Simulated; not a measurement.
**Run report: NiSi$_{2}$, geometry relaxation**

NiSi$_{2}$ (3 atoms in the cell), computed with DFT, PBE, plane-wave PAW, default files, scalar-relativistic, frozen cores, spin-polarised.

The structure derives from an entry of the Crystallography Open Database. It belongs to a series of runs on one base structure; here: ions relaxed at fixed cell. Figures and captions count atoms from 1; the log counts them from 0 in places.

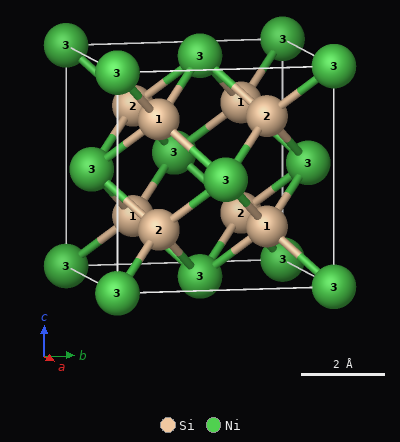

Fig. 1: The input geometry (ball-and-stick view of the cell 4 times as large as that of the calculation, set on its symmetry axes, seen slightly off an axis; atoms are numbered from 1 in the order of the input).

### The input
```yaml
crystal:
  lattice:
    - [0.0, 2.703, 2.703]
    - [2.703, 0.0, 2.703]
    - [2.703, 2.703, 0.0]
  atoms:
    - { symbol: Si, position: [0.25, 0.25, 0.25] }
    - { symbol: Si, position: [0.75, 0.75, 0.75] }
    - { symbol: Ni, position: [0.0, 0.0, 0.0], spin: 1.5 }
magnetization:
  spin_polarized: true
kpoints:
  mp_grid: { grid: [15, 15, 15] }
scf:
  occupations: { method: fermi_dirac, width: 0.05 }
hamiltonian:
  xc: pbe
  pseudopotentials: { kind: paw, frozen_core: stored }
output:
  forces: true
  stress: true
  populations: true
  efg: { quadrupole_moments_barn: { Ni: 0.162 } }
relax:
  f_tol: 0.02
  max_steps: 60
```

Run on 1 thread of Intel Xeon @ 2.50GHz (Skylake/Cascade Lake), 189 GiB of memory available, shared host.

Launch command:
```bash
dft run input.yaml --threads 1 --pin off --max-ram 3072MiB --backend cpu --events-out ev --progress --plain --runs-dir out
```

### Log
```
Warning: output.stress: scf.convergence.dr2_threshold = 1e-7 eV (the SCF's general default) is looser than the 3e-10 eV advised for a printed stress (1e-10 eV for each atom of the cell: 3). What an SCF threshold leaves in a stress goes as its square root, and in the free energy as the threshold itself, and one threshold admits the most on a small cell: of the crystals measured, under no hybrid functional and no lock of the moments, on runs that ended without the residual-converged pass, on stresses that held no estimate of that error, the worst erred by over 100 MPa in a component at 1e-7 eV an atom and by under 5 at 1e-10. Every solve of this run answers to scf.convergence.dr2_threshold, and the tensor of one is reported: a single SCF on the reported geometry and on this run's grids (its basis.xc_grid and basis.ecutrho_ratio typed), with scf.convergence.dr2_threshold at 3e-10 eV or tighter, prints it and tightens no other solve. Else set scf.convergence.dr2_threshold to 3e-10 eV or tighter. The threshold is an SCF's pass mark: one that does not reach it within its budget of iterations ends unconverged, or closes short of it on a stop that the run arms, and scf.convergence.dr2_threshold's page says what that costs each kind of run
Engine: dft, x86_64-unknown-linux-gnu
Pseudopotentials: kind: paw
Pseudopotential: Si, paw, valence charge 4, recommended cutoff 420 eV (normal), Si.paw
Pseudopotential: Ni, paw, valence charge 18, recommended cutoff 420 eV (normal), Ni.paw
Functional definition: PBE
  parameter kappa = 0.804
  parameter beta = 0.06672455060314922
  exchange = pbe_x(kappa = kappa, mu = beta*pi^2/3)
  correlation = pbe_c(beta = beta)
Crystal: 3 atoms, lattice volume = 39.497 Å³
Basis set: ecut = 420 eV, 749 PW (Γ), exchange–correlation on 54×54×54 points (8 copies of the dense FFT grid, shifted against one another)
Bands: 18, of which v1, the nominal top of the filled ones, is band 13 counted from 1 (12 counted from 0)
Symmetry: 48 space group operations
Space group: Fm-3m (ITA 225), of the structure as read, at distance tolerance 3.4e-5 Å
Magnetic group: BNS 225.116 (UNI 1618), of the structure as read, at distance tolerance 3.4e-5 Å
k-points: 120 of 3375
Non-local potential: Si, projectors of the file, l = 0: 2, l = 1: 2, l = 2: 2
Non-local potential: Ni, projectors of the file, l = 0: 3, l = 1: 2, l = 2: 3, l = 3: 1
PAW form: soft (Blöchl's): semilocal exchange-correlation on the pseudo side does not see the compensation charge
PAW one-centre angular grid: Si, 110 points (default); XC on 64 Gauss nodes
PAW one-centre angular grid: Ni, 590 points (default); XC on 64 Gauss nodes
Initial density: superposition of atomic densities (chi_scale 0.1, normalization cell)
Starting moments: Σ|m| = 1.5 μB on 1 of 3 sites
Initial wavefunctions: pseudopotential atomic-orbital guess
Functional: x = pbe(κ = 0.804, μ = 0.2195149727645171), c = pbe(β = 0.06672455060314922)
SCF iter   1: F=—  HF=-7110.441752 eV  |F-HF|=—  |Δ(HF+E_count)|=         —  Δρ=8.69e-2 (↑8.69e-2 ↓4.13e-2)  dr2=1.37e0  dr2_m=1.17e0  M=0.327 μB ∫|m|=0.929 μB  β_m=0.30  ethr=3.10e-3  ⟨swp⟩=5.7  Hψ=21322  notcnv=0
Mixer restart at iter 1: flushing history
preconditioner: auto → Kerker (q_TF=auto, 2.545 Å⁻¹)  [metal: Δε(μ)=0.010 eV  Ē_g=8.827 eV  σ=0.050 eV  W_gap=0.05  n_scr=14 (ndim 8)  ℏωp=25.1 eV  f_vac=0.000  D(μ)=0.80/eV (n_scr^D=0)]
spin=Collinear: Kerker preconditioning applied to the charge; magnetization (m = ρ↑ − ρ↓) channel mixes plain (no charge-response kernel on spin).
SCF iter   2: F=—  HF=-7110.371720 eV  |F-HF|=—  |Δ(HF+E_count)|=   7.00e-2  Δρ=6.92e-2 (↑3.97e-2 ↓6.92e-2)  dr2=1.07e0  dr2_m=9.52e-1  M=0.267 μB ∫|m|=0.716 μB  β_m=0.51  ethr=3.10e-3  ⟨swp⟩=2.2  Hψ=8663  notcnv=0  defer=93
SCF iter   3: F=—  HF=-7111.762483 eV  |F-HF|=—  |Δ(HF+E_count)|=    1.39e0  Δρ=4.24e-2 (↑3.75e-2 ↓4.24e-2)  dr2=4.45e-1  dr2_m=5.16e-1  M=0.202 μB ∫|m|=0.516 μB  β_m=0.44  ethr=3.10e-3  ⟨swp⟩=2.6  Hψ=7160  notcnv=0  defer=94
SCF iter   4: F=—  HF=-7112.374613 eV  |F-HF|=—  |Δ(HF+E_count)|=   6.12e-1  Δρ=2.25e-2 (↑1.33e-2 ↓2.25e-2)  dr2=1.55e-1  dr2_m=1.05e-1  M=0.096 μB ∫|m|=0.219 μB  β_m=0.67  ethr=1.71e-3  ⟨swp⟩=2.4  Hψ=7959  notcnv=0  defer=56
SCF iter   5: F=—  HF=-7112.343644 eV  |F-HF|=—  |Δ(HF+E_count)|=         —  Δρ=1.21e-2 (↑1.21e-2 ↓1.18e-2)  dr2=1.43e-1  dr2_m=4.54e-4  M=0.006 μB ∫|m|=0.030 μB  β_m=0.67  ethr=5.97e-4  ⟨swp⟩=3.1  Hψ=8584  notcnv=0  defer=56
Mixer restart at iter 5: flushing history
SCF iter   6: F=—  HF=-7112.438166 eV  |F-HF|=—  |Δ(HF+E_count)|=   9.45e-2  Δρ=1.14e-2 (↑1.03e-2 ↓1.14e-2)  dr2=9.60e-2  dr2_m=1.68e-4  M=0.003 μB ∫|m|=0.016 μB  β_m=0.52  ethr=5.52e-4  ⟨swp⟩=2.3  Hψ=10338  notcnv=0  defer=40
SCF iter   7: F=—  HF=-7112.393170 eV  |F-HF|=—  |Δ(HF+E_count)|=   4.50e-2  Δρ=6.16e-3 (↑6.16e-3 ↓5.46e-3)  dr2=4.00e-2  dr2_m=1.28e-4  M=0.003 μB ∫|m|=0.015 μB  β_m=0.59  ethr=3.69e-4  ⟨swp⟩=3.1  Hψ=8379  notcnv=0  defer=40
SCF iter   8: F=—  HF=-7112.399382 eV  |F-HF|=—  |Δ(HF+E_count)|=   6.21e-3  Δρ=6.63e-4 (↑6.63e-4 ↓4.81e-4)  dr2=6.54e-4  dr2_m=2.03e-5  M=0.001 μB ∫|m|=0.004 μB  β_m=0.74  ethr=1.54e-4  ⟨swp⟩=2.5  Hψ=8146  notcnv=0  defer=40
SCF iter   9: F=—  HF=-7112.399458 eV  |F-HF|=—  |Δ(HF+E_count)|=   7.55e-5  Δρ=3.76e-4 (↑3.76e-4 ↓2.42e-4)  dr2=1.68e-4  dr2_m=6.98e-6  M=0.000 μB ∫|m|=0.002 μB  β_m=0.87  ethr=2.51e-6  ⟨swp⟩=2.1  Hψ=5990  notcnv=0  defer=40
SCF iter  10: F=—  HF=-7112.399516 eV  |F-HF|=—  |Δ(HF+E_count)|=   5.81e-5  Δρ=8.83e-5 (↑7.60e-5 ↓8.83e-5)  dr2=1.10e-5  dr2_m=1.93e-8  M=0.000 μB ∫|m|=0.000 μB  β_m=0.93  ethr=6.47e-7  ⟨swp⟩=2.0  Hψ=6465  notcnv=0  defer=40
SCF iter  11: F=—  HF=-7112.399521 eV  |F-HF|=—  |Δ(HF+E_count)|=   4.99e-6  Δρ=8.11e-5 (↑8.11e-5 ↓7.25e-5)  dr2=7.59e-6  dr2_m=8.31e-9  M=-0.000 μB ∫|m|=0.000 μB  β_m=0.97  ethr=4.22e-8  ⟨swp⟩=2.0  Hψ=5040  notcnv=0  defer=40
SCF iter  12: F=—  HF=-7112.399521 eV  |F-HF|=—  |Δ(HF+E_count)|=   2.50e-7  Δρ=1.36e-5 (↑1.36e-5 ↓1.31e-5)  dr2=2.14e-7  dr2_m=3.71e-11  M=0.000 μB ∫|m|=0.000 μB  β_m=0.97  ethr=2.92e-8  ⟨swp⟩=2.2  Hψ=6143  notcnv=0  defer=40
SCF iter  13: F=—  HF=-7112.399521 eV  |F-HF|=—  |Δ(HF+E_count)|=   2.18e-8  Δρ=5.49e-6 (↑5.06e-6 ↓5.49e-6)  dr2=3.25e-8  dr2_m=1.70e-11  M=-0.000 μB ∫|m|=0.000 μB  β_m=0.98  ethr=8.23e-10  ⟨swp⟩=2.2  Hψ=5357  notcnv=0  defer=40
SCF iter  14: F=-7112.399521 eV  HF=-7112.399521 eV  |F-HF|=5.07e-10  |Δ(HF+E_count)|=  8.94e-10  Δρ=7.12e-7 (↑7.12e-7 ↓6.12e-7)  dr2=5.25e-10  dr2_m=1.02e-12  M=-0.000 μB ∫|m|=0.000 μB  ethr=1.25e-10  ⟨swp⟩=2.0  Hψ=13507  notcnv=0
WARN: the starting moments were not kept: the SCF closed with an absolute magnetisation of 9.2e-7 μB, where they sum to 1.5 μB in size (1 site). That is at most 0.1 of that sum. Measured as dr2_m measures the in/out step, that magnetisation stands 7.0e-13 eV from none, at or under the dr2_threshold of 1.0e-7 eV: it is no larger than a step whose dr2_m would equal this threshold. The system may hold no moment; this SCF shows only that its start led to no more than that. To try another start: raise the starting moments (crystal.atoms[].spin, magnetization.per_species, magnetization.initial_magnetization, or on a non-collinear deck that types none of these the spinor_matrix: blocks that start its atoms; where the total moment is fixed, keep their sum and leave initial_magnetization as it is; typed ones take the place of any that the run laid by itself, positive ones on a crystal's lanthanoids without a Hubbard term where scf.initial_density.shell_occupations: [] is typed) or, if the notice of its spin-set hold's release reads "site moments contracting" or "site moments show no strong build", lengthen the hold (scf.mixing.spin_hold: { on: { confirm: 4 } }). Each may lead to a state that holds a moment. A second SCF, from the converged charge density, with the starting moments and any scf.initial_density.shell_occupations laid on it anew, would have followed, and was not run: the deck does not ask for one (magnetization.retry_lost_moments is false, the default). To let it run, set magnetization.retry_lost_moments: true and run the deck again, where that key's refused combinations let it; where memory then withholds it, that run's warning says so.
SCF 1 converged in 14 iterations: F = -7112.399521 eV  dr2 = 5.25e-10
  greatest PAW one-centre occupation: 1.000 electrons in one spin orbital (limit 2), on the Ni atom at site 2 (counted from 0), in its partial waves of l = 1
relax step   1: F+E_penalty+E_count = -7112.39952066 eV  Δ(F+E_penalty+E_count) = +0.000e0 eV  max|allowed force component| = 3.238e-17 eV/Å  Δτ_max = 0.0000 Å  (14 SCF iters, accepted)
```

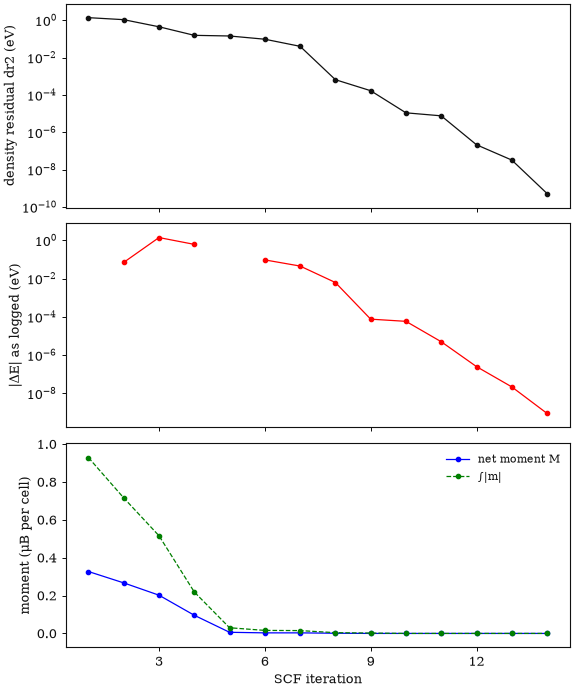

Fig. 2: Convergence of the self-consistent field: density residual dr2, size of the energy change and magnetic moment against the SCF iteration. The residual falls at every step. The net moment goes from 0.3 to 0.0 μB per cell, and ∫|m| falls to zero.

```
NSCF: frozen V_eff on 120 k-points
the band table was solved once a step of the walk had ended and its energy, with any forces and stress, was formed, with the checks that follow a solve (21443 applications of the Hamiltonian). They found nothing against the state; the energy, forces and stress were not computed again (output.eigenvalues in the input reference)
SCF converged after 14 iterations
Magnetization: -0.0000 μB (13.0000 up, 13.0000 down)
Absolute magnetization: 0.0000 μB (∫|ρ↑−ρ↓|, with the PAW one-centre terms)
Spin contamination: 0.0000 ħ² per cell (⟨S²⟩ above its minimum at these occupations)
Per-site moments (μB) at R_I (Å): [(-2.5402390568511464e-8, 0.9656074999021018), (-2.5402390466959864e-8, 0.9656074999021016), (-3.5617340292367074e-7, 0.9656074999021016)]
Free energy (F): -7112.399521 eV
Harris-Foulkes:  -7112.399521 eV  (|F-HF|=5.07e-10)
Internal energy: -7112.393485 eV  (E = F + TS)
E sigma→0 (E₀):  -7112.396503 eV
Entropy (-TS):   -0.006036 eV (-2.012 meV/atom)
Fermi energy:    13.284635 eV
--- Per-component energies (eV) ---
  E_band       = -344.222577
  E_kinetic    = 370.675211
  E_local      = -4905.647366  (includes V_loc(G=0)·N_el)
  E_nonlocal   = 679.356836
  E_hartree    = 2121.705686
  E_xc         = -199.439173
  E_vxc        = -208.711912  (∫ρ·V_xc dr)
  E_paw        = -2651.196322  (= ΣΔE_a)
  E_vpaw       = -523.305096  (= ΣTr[D̂ρ^β])
  E_aug_tail   = 0.000497  (compensation charges beyond the density's cutoff)
  E_ewald      = -2527.848854
  E_smearing   = -0.006036  (= −TS)
  E_closure    = 0.000000  (closes the sum)
  Σ components = -7112.399521   (vs F -7112.399521, Δ=0.00e0)
--- Forces (eV/Å), atoms counted from 1 ---
  atom   1  Si    -0.00000000     0.00000000    -0.00000000
  atom   2  Si    -0.00000000    -0.00000000    -0.00000000
  atom   3  Ni    -0.00000000    -0.00000000    -0.00000000
  max |Σ_I F_I| component: 5.55e-17 eV/Å
--- Stress (GPa, compression-positive) ---
        3.287592      -0.000000       0.000000
       -0.000000       3.287592      -0.000000
        0.000000      -0.000000       3.287592
  P = ⅓ Tr σ = 3.2876 GPa (32.876 kbar)
--- PAW observables at the nuclei: V_zz in 10²¹ V/m², potentials from the cell's mean, atoms counted from 1 ---
  atom   1  Si V_zz =    +0.000000   η = 0.0000   by run symmetry: forbidden
            electrostatic potential = -1363.906944 V   contact ρ = 12811.010155 e/Å³   contact ρ_s (e/Å³): all electrons -0.000003, valence -0.000003
  atom   2  Si V_zz =    +0.000000   η = 0.0000   by run symmetry: forbidden
            electrostatic potential = -1363.906944 V   contact ρ = 12811.010155 e/Å³   contact ρ_s (e/Å³): all electrons -0.000003, valence -0.000003
  atom   3  Ni V_zz =    -0.000000   η = 0.0000   by run symmetry: forbidden   C_q = -0.0000 MHz
            electrostatic potential = -3570.997788 V   contact ρ = 130412.948500 e/Å³   contact ρ_s (e/Å³): all electrons +0.000003, valence +0.000001
--- Band table (eV; the first three rows and the last of 240) ---
  k-point 0 ↑: bands = ["-91.3475", "-51.7435", "-51.7435", "-51.7435", "-0.5903", "8.0698", "8.0698", "8.0698", "9.7747", "9.7747", "12.9766", "15.0013", "15.0013", "15.0013", "15.5377", "15.5377", "15.5377", "17.9967"]
  k-point 1 ↑: bands = ["-91.3475", "-51.7435", "-51.7435", "-51.7435", "-0.5243", "7.9329", "8.0911", "8.0911", "9.7618", "9.7618", "12.9105", "14.1798", "14.6161", "14.6161", "15.9333", "15.9333", "16.4940", "17.7185"]
  k-point 2 ↑: bands = ["-91.3475", "-51.7437", "-51.7435", "-51.7435", "-0.3270", "7.5419", "8.1516", "8.1516", "9.7300", "9.7300", "12.3134", "13.8811", "14.0785", "14.0785", "16.2768", "16.2768", "17.3417", "17.5075"]
  k-point 119 ↓: bands = ["-91.3475", "-51.7442", "-51.7441", "-51.7438", "4.2469", "4.3278", "6.1985", "6.7109", "9.5031", "9.5279", "9.7490", "10.1349", "10.8620", "15.0977", "15.8545", "17.8649", "18.7675", "21.4860"]
--- Relaxed structure (1 steps of the walk, 1 accepted, 0 SCFs on fresh bases) ---
  F+E_penalty+E_count = -7112.39952066 eV   max|allowed force component| = 3.238e-17 eV/Å
  atoms:
    - { symbol: Si, position: [0.25, 0.25, 0.25] }
    - { symbol: Si, position: [0.75, 0.75, 0.75] }
    - { symbol: Ni, position: [0.0, 0.0, 0.0] }
--- Löwdin populations: 3 sites ---
  site symbol       q [e]    m [muB]
     0     Si      4.0766    -0.0000
     1     Si      4.0766    -0.0000
     2     Ni     17.4811    -0.0000
  spilling = 0.014067 (of n_electrons = 26.000000)
```

### File populations.tsv
```
# site	symbol	l	j	q_up	q_dn
# orbitals = lowdin
# n_electrons = 26.000000
# spilling = 0.014067
0	Si	0_3S	-	0.649347	0.649347
0	Si	1_3P	-	1.388953	1.388953
1	Si	0_3S	-	0.649347	0.649347
1	Si	1_3P	-	1.388953	1.388953
2	Ni	0_3S	-	0.991813	0.991813
2	Ni	0_4S	-	0.290889	0.290889
2	Ni	1_3P	-	2.997559	2.997559
2	Ni	2_3D	-	4.460264	4.460264
```

### Results in brief

- outcome: converged
- space group (tolerance 0.01 Å): Fm-3m (225)
- electrons treated: 26
- free energy: −7112.3995 eV
- Fermi energy: 13.285 eV
- net moment of the cell: 0.00 μB
- integrated absolute moment: 0.00 μB
- pressure: 3.29 GPa
- final volume: 39.50 Å³
- field gradient V_zz (10²¹ V/m²): zero at all sites
- largest force (length of the vector), held atoms and coordinates included: under 0.001 eV/Å
- wall time: 59 s
- peak memory: 0.49 GiB

### Notes

The input already met the tolerances, so nothing moved. The program warns: some starting moments were not kept; the SCF threshold is looser than advised for the printed stress.

### Remarks

The program warns: some starting moments were not kept; the SCF threshold is looser than advised for the printed stress.
